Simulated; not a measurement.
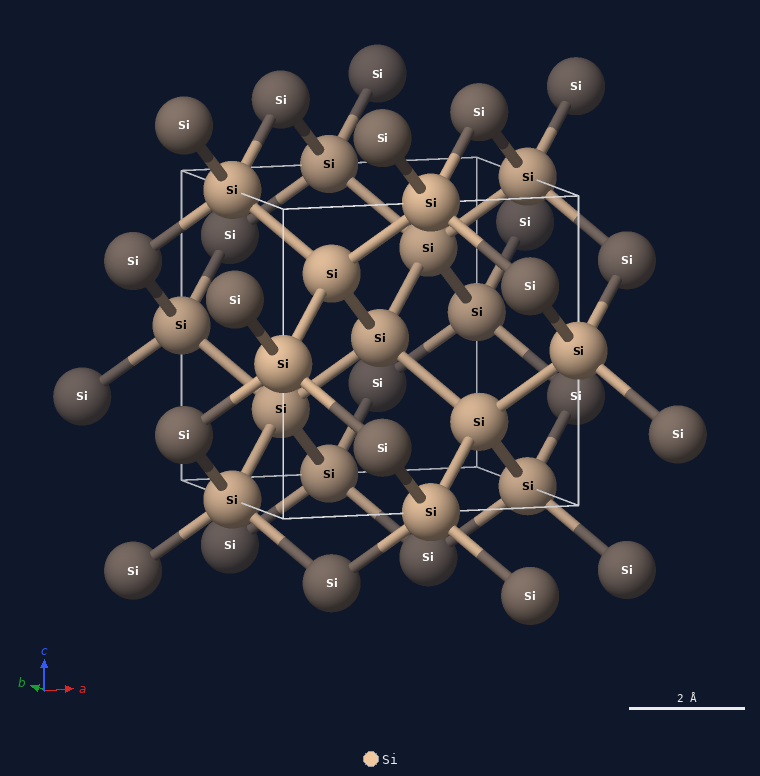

The structure (ball-and-stick view of the cell 4 times as large as that of the calculation, set on its symmetry axes, seen slightly off an axis; neighbours outside the cell are drawn fainter). Near neighbours in the crystal (not all of them lie inside the picture): Si has 4 Si at 2.37 Å.

**Run report: Si, single-point calculation**

Si (Fd-3m, 2 atoms in the cell), computed with DFT, PBE, plane waves, PAW, spin-polarised.

The structure derives from a Materials Project entry.

## The input
```yaml
crystal:
  lattice:
    - [0.0, 2.7350468774, 2.7350468774]
    - [2.7350468774, 0.0, 2.7350468774]
    - [2.7350468774, 2.7350468774, 0.0]
  atoms:
    - { symbol: Si, position: [0.75, 0.75, 0.75], spin: 0.2 }
    - { symbol: Si, position: [0.5, 0.5, 0.5], spin: 0.2 }
basis:
  ecutwfc: 420
kpoints:
  mp_grid: { grid: [8, 8, 8] }
hamiltonian:
  xc: pbe
scf:
  occupations: { method: gaussian, width: 0.02 }
  n_extra_bands: 8
output:
  forces: true
  eigenvalues: true
  stress: true
magnetization:
  spin_polarized: true
```

Run on 8 threads of Intel Xeon @ 2.50GHz (Skylake/Cascade Lake), 64 GiB of memory available, shared host.

Command:
```bash
dft run input.yaml --threads 8 --pin off --max-ram 20480MiB --backend cpu --events-out ev --progress --plain --runs-dir out
```

## Output
```
scf.n_extra_bands = 8 over 4 filled bands (N_el = 8.0): the run solves 12 bands
Engine: dft, x86_64-unknown-linux-gnu
Pseudopotentials: kind: paw
Pseudopotential: Si, paw, valence charge 4, recommended cutoff 420 eV (normal), Si.paw
Functional definition: PBE
  parameter kappa = 0.804
  parameter beta = 0.06672455060314922
  exchange = pbe_x(kappa = kappa, mu = beta*pi^2/3)
  correlation = pbe_c(beta = beta)
Crystal: 2 atoms, lattice volume = 40.919 Å³
Basis set: ecut = 420 eV, 821 PW (Γ), exchange–correlation on 54×54×54 points (8 copies of the dense FFT grid, shifted against one another)
Bands: 12, of which v1, the nominal top of the filled ones, is band 4 counted from 1 (3 counted from 0)
Symmetry: 48 space group operations
Space group: Fd-3m (ITA 227), of the structure as read, at distance tolerance 3.4e-5 Å
Magnetic group: BNS 227.128 (UNI 1630), of the structure as read, at distance tolerance 3.4e-5 Å
k-points: 29 of 512
Non-local potential: Si, projectors of the file, l = 0: 2, l = 1: 2, l = 2: 2
PAW form: soft (Blöchl's): semilocal exchange-correlation on the pseudo side does not see the compensation charge
PAW one-centre angular grid: Si, 110 points (default); XC on 64 Gauss nodes
Initial density: superposition of atomic densities (chi_scale 0.1, normalization cell)
Starting moments: Σ|m| = 0.4 μB on 2 of 2 sites
Initial wavefunctions: pseudopotential atomic-orbital guess
Functional: x = pbe(κ = 0.804, μ = 0.2195149727645171), c = pbe(β = 0.06672455060314922)
SCF iter   1: F=—  HF=-1271.757659 eV  |F-HF|=—  |Δ(HF+E_count)|=         —  Δρ=2.42e-2 (↑2.19e-2 ↓2.42e-2)  dr2=7.48e-1  dr2_m=1.20e-2  M=0.000 μB ∫|m|=0.008 μB  β_m=0.30  ethr=3.10e-3  ⟨swp⟩=6.1  Hψ=5204  notcnv=0
preconditioner: auto → none  [insulator: Δε(μ)=0.727 eV  Ē_g=12.605 eV  σ=0.020 eV  W_gap=1.00  n_scr=8 (ndim 8)  ℏωp=16.4 eV  f_vac=0.000  D(μ)=0.00/eV (n_scr^D=0)  ε∞_Penn≈2.7]
SCF iter   2: F=—  HF=-1271.667490 eV  |F-HF|=—  |Δ(HF+E_count)|=   9.02e-2  Δρ=1.63e-2 (↑1.47e-2 ↓1.63e-2)  dr2=3.17e-1  dr2_m=5.95e-3  M=0.000 μB ∫|m|=0.004 μB  β_m=0.30  ethr=3.10e-3  ⟨swp⟩=1.0  Hψ=1160  notcnv=0  defer=6
SCF iter   3: F=—  HF=-1271.612597 eV  |F-HF|=—  |Δ(HF+E_count)|=   5.49e-2  Δρ=3.57e-3 (↑3.57e-3 ↓2.94e-3)  dr2=4.60e-3  dr2_m=2.82e-3  M=0.000 μB ∫|m|=0.003 μB  β_m=0.30  ethr=3.10e-3  ⟨swp⟩=3.0  Hψ=1045  notcnv=0  defer=6
SCF iter   4: F=—  HF=-1271.614168 eV  |F-HF|=—  |Δ(HF+E_count)|=   1.57e-3  Δρ=2.20e-3 (↑2.20e-3 ↓2.03e-3)  dr2=9.15e-4  dr2_m=1.38e-3  M=0.000 μB ∫|m|=0.002 μB  β_m=0.30  ethr=5.74e-5  ⟨swp⟩=2.0  Hψ=814  notcnv=0  defer=170
SCF iter   5: F=—  HF=-1271.615356 eV  |F-HF|=—  |Δ(HF+E_count)|=   1.19e-3  Δρ=1.35e-3 (↑1.35e-3 ↓1.33e-3)  dr2=4.61e-6  dr2_m=6.73e-4  M=0.000 μB ∫|m|=0.002 μB  β_m=0.30  ethr=1.14e-5  ⟨swp⟩=2.9  Hψ=916  notcnv=0  defer=170
SCF iter   6: F=—  HF=-1271.615944 eV  |F-HF|=—  |Δ(HF+E_count)|=   5.88e-4  Δρ=9.45e-4 (↑9.45e-4 ↓9.36e-4)  dr2=1.77e-6  dr2_m=3.31e-4  M=0.000 μB ∫|m|=0.001 μB  β_m=0.30  ethr=5.77e-8  ⟨swp⟩=2.0  Hψ=846  notcnv=0  defer=170
Mixer restart at iter 6: flushing history
spin-set hold released at iteration 6 (site moments contracting): the magnetisation degrees of freedom join the quasi-Newton model from the next iteration; the mixer history was flushed
SCF iter   7: F=—  HF=-1271.616230 eV  |F-HF|=—  |Δ(HF+E_count)|=   2.86e-4  Δρ=6.62e-4 (↑6.62e-4 ↓6.56e-4)  dr2=9.14e-7  dr2_m=1.62e-4  M=0.000 μB ∫|m|=0.001 μB  β_m=0.65  ethr=2.21e-8  ⟨swp⟩=2.0  Hψ=758  notcnv=0  defer=170
SCF iter   8: F=—  HF=-1271.616509 eV  |F-HF|=—  |Δ(HF+E_count)|=   2.79e-4  Δρ=7.67e-6 (↑7.57e-6 ↓7.67e-6)  dr2=4.06e-9  dr2_m=2.07e-8  M=0.000 μB ∫|m|=0.000 μB  β_m=0.82  ethr=1.14e-8  ⟨swp⟩=2.1  Hψ=775  notcnv=0  defer=170
SCF iter   9: F=—  HF=-1271.616497 eV  |F-HF|=—  |Δ(HF+E_count)|=   1.23e-5  Δρ=2.64e-6 (↑2.33e-6 ↓2.64e-6)  dr2=3.32e-10  dr2_m=2.21e-9  M=0.000 μB ∫|m|=0.000 μB  β_m=0.91  ethr=5.07e-11  ⟨swp⟩=9.6  Hψ=4169  notcnv=0
SCF iter  10: F=—  HF=-1271.616497 eV  |F-HF|=—  |Δ(HF+E_count)|=   1.03e-8  Δρ=2.71e-7 (↑2.71e-7 ↓1.58e-7)  dr2=1.09e-11  dr2_m=1.52e-11  M=0.000 μB ∫|m|=0.000 μB  β_m=0.95  ethr=4.14e-12  ⟨swp⟩=3.1  Hψ=1466  notcnv=0
SCF iter  11: F=-1271.616497 eV  HF=-1271.616497 eV  |F-HF|=2.50e-12  |Δ(HF+E_count)|=  4.91e-11  Δρ=5.07e-8 (↑2.56e-8 ↓5.07e-8)  dr2=9.25e-13  dr2_m=4.82e-13  M=0.000 μB ∫|m|=0.000 μB  ethr=1.00e-12  ⟨swp⟩=2.0  Hψ=1160  notcnv=0
SCF 1 converged in 11 iterations: F = -1271.616497 eV  dr2 = 9.25e-13
  greatest PAW one-centre occupation: 0.633 electrons in one spin orbital (limit 2), on the Si atom at site 1 (counted from 0), in its partial waves of l = 0
```

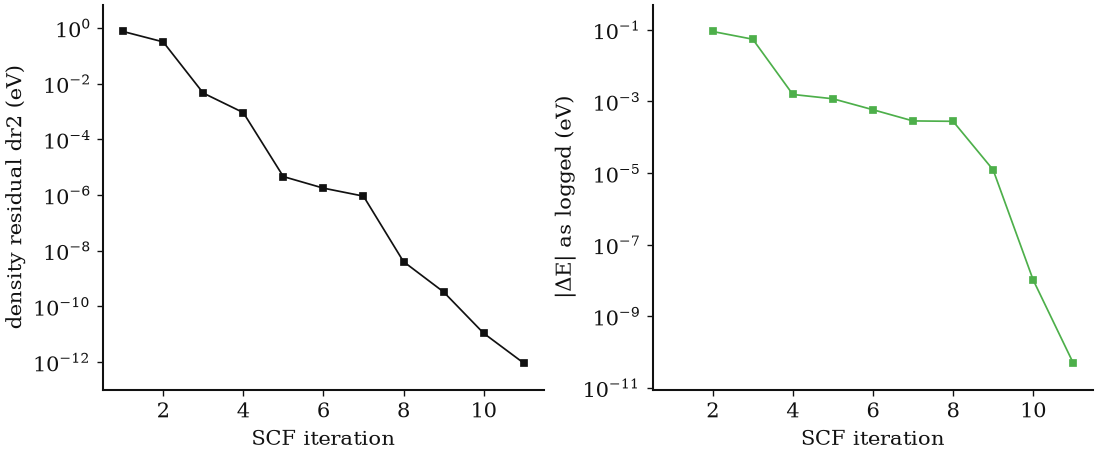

Convergence of the self-consistent field: density residual dr2 and size of the energy change against the SCF iteration. The residual falls at every step.

```
WARN: the starting moments were not kept: the SCF closed with an absolute magnetisation of 9.5e-7 μB, where they sum to 0.4 μB in size (2 sites). That is at most 0.1 of that sum. Measured as dr2_m measures the in/out step, that magnetisation stands 1.1e-13 eV from none, at or under the dr2_threshold of 1.0e-7 eV: it is no larger than a step whose dr2_m would equal this threshold. The system may hold no moment; this SCF shows only that its start led to no more than that. To try another start: raise the starting moments (crystal.atoms[].spin, magnetization.per_species, magnetization.initial_magnetization, or on a non-collinear deck that types none of these the spinor_matrix: blocks that start its atoms; where the total moment is fixed, keep their sum and leave initial_magnetization as it is; typed ones take the place of any that the run laid by itself, positive ones on a crystal's lanthanoids without a Hubbard term where scf.initial_density.shell_occupations: [] is typed) or, if the notice of its spin-set hold's release reads "site moments contracting" or "site moments show no strong build", lengthen the hold (scf.mixing.spin_hold: { on: { confirm: 4 } }). Each may lead to a state that holds a moment. A second SCF, from the converged charge density, with the starting moments and any scf.initial_density.shell_occupations laid on it anew, would have followed, and was not run: the deck does not ask for one (magnetization.retry_lost_moments is false, the default). To let it run, set magnetization.retry_lost_moments: true and run the deck again, where that key's refused combinations let it; where memory then withholds it, that run's warning says so.
SCF converged after 11 iterations
Magnetization: 0.0000 μB (4.0000 up, 4.0000 down)
Absolute magnetization: 0.0000 μB (∫|ρ↑−ρ↓|, with the PAW one-centre terms)
Spin contamination: 0.0000 ħ² per cell (⟨S²⟩ above its minimum at these occupations)
Per-site moments (μB) at R_I (Å): [(-9.363086473627028e-8, 0.9770557815025024), (-9.363086473778817e-8, 0.9770557815025024)]
Free energy (F): -1271.616497 eV
Harris-Foulkes:  -1271.616497 eV  (|F-HF|=2.50e-12)
Internal energy: -1271.616497 eV  (E = F + TS)
E sigma→0 (E₀):  -1271.616497 eV
Fermi energy:    6.329239 eV
--- Per-component energies (eV) ---
  E_band       = 8.031166
  E_kinetic    = 80.156522
  E_local      = -56.161356  (includes V_loc(G=0)·N_el)
  E_nonlocal   = 51.743669
  E_hartree    = 15.187321
  E_xc         = -110.122671
  E_vxc        = -93.154804  (∫ρ·V_xc dr)
  E_paw        = -1025.533991  (= ΣΔE_a)
  E_vpaw       = -4.927526  (= ΣTr[D̂ρ^β])
  E_aug_tail   = 0.000013  (compensation charges beyond the density's cutoff)
  E_ewald      = -226.886004
  E_smearing   = -0.000000  (= −TS)
  E_closure    = 0.000000  (closes the sum)
  Σ components = -1271.616497   (vs F -1271.616497, Δ=0.00e0)
--- Forces (eV/Å), atoms counted from 1 ---
  atom   1  Si     0.00000000    -0.00000000     0.00000000
  atom   2  Si     0.00000000    -0.00000000     0.00000000
  max |Σ_I F_I| component: 5.55e-17 eV/Å
--- Stress (GPa, compression-positive) ---
        0.011549       0.000000       0.000000
       -0.000000       0.011549      -0.000000
        0.000000      -0.000000       0.011549
  P = ⅓ Tr σ = 0.0115 GPa (0.115 kbar)
--- Band table (eV; the first three rows and the last of 58) ---
  k-point 0 ↑: bands = ["-5.8086", "6.0052", "6.0052", "6.0052", "8.5564", "8.5564", "8.5564", "9.1216", "13.7115", "13.7115", "13.8743", "17.1750"]
  k-point 1 ↑: bands = ["-5.6083", "4.4126", "5.7223", "5.7223", "8.4404", "8.9720", "8.9720", "10.5251", "13.2389", "13.2389", "14.6493", "16.6232"]
  k-point 2 ↑: bands = ["-5.0242", "2.1175", "5.2593", "5.2593", "7.9566", "9.4903", "9.4903", "12.7442", "13.1893", "13.1893", "14.9263", "17.7051"]
  k-point 28 ↓: bands = ["-1.5884", "-1.5884", "2.2449", "2.2449", "10.2743", "10.2743", "10.9285", "10.9285", "16.4453", "16.4453", "18.8587", "18.8587"]
```

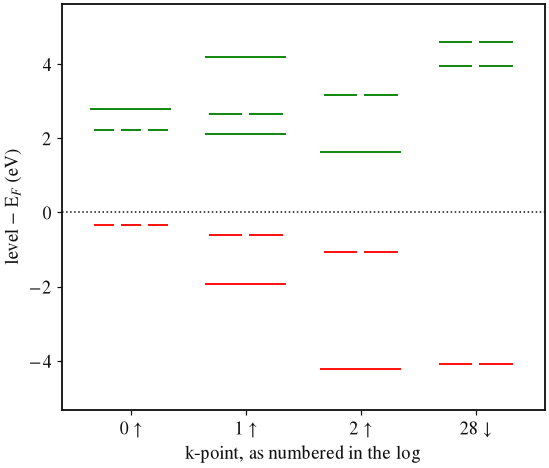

Kohn–Sham levels near the Fermi level (dotted) at the few k-points that the log prints; levels within 0.02 eV of each other stand side by side. Among these points the highest filled and lowest empty levels are 1.95 eV apart; the gap on the full mesh, 0.65 eV, has an edge at a point that isn't printed.

## Key numbers

| quantity | value |
| --- | --- |
| outcome | converged |
| space group (tolerance 0.01 Å) | Fd-3m (227) |
| electrons treated | 8 |
| free energy | −1271.6165 eV |
| Fermi energy | 6.329 eV |
| gap on the k-point mesh | 0.65 eV |
| net moment of the cell | 0.00 μB |
| integrated absolute moment | 0.00 μB |
| pressure | 0.01 GPa |
| largest force (length of the vector) | under 0.001 eV/Å |
| wall time | 0.91 s (CPU time 4 s) |
| peak memory | 0.35 GiB |

## Remarks

Settings chosen away from the usual ones: magnetization set to {"spin_polarized": true}; scf.n_extra_bands set to 8. The program warns: some starting moments were not kept.
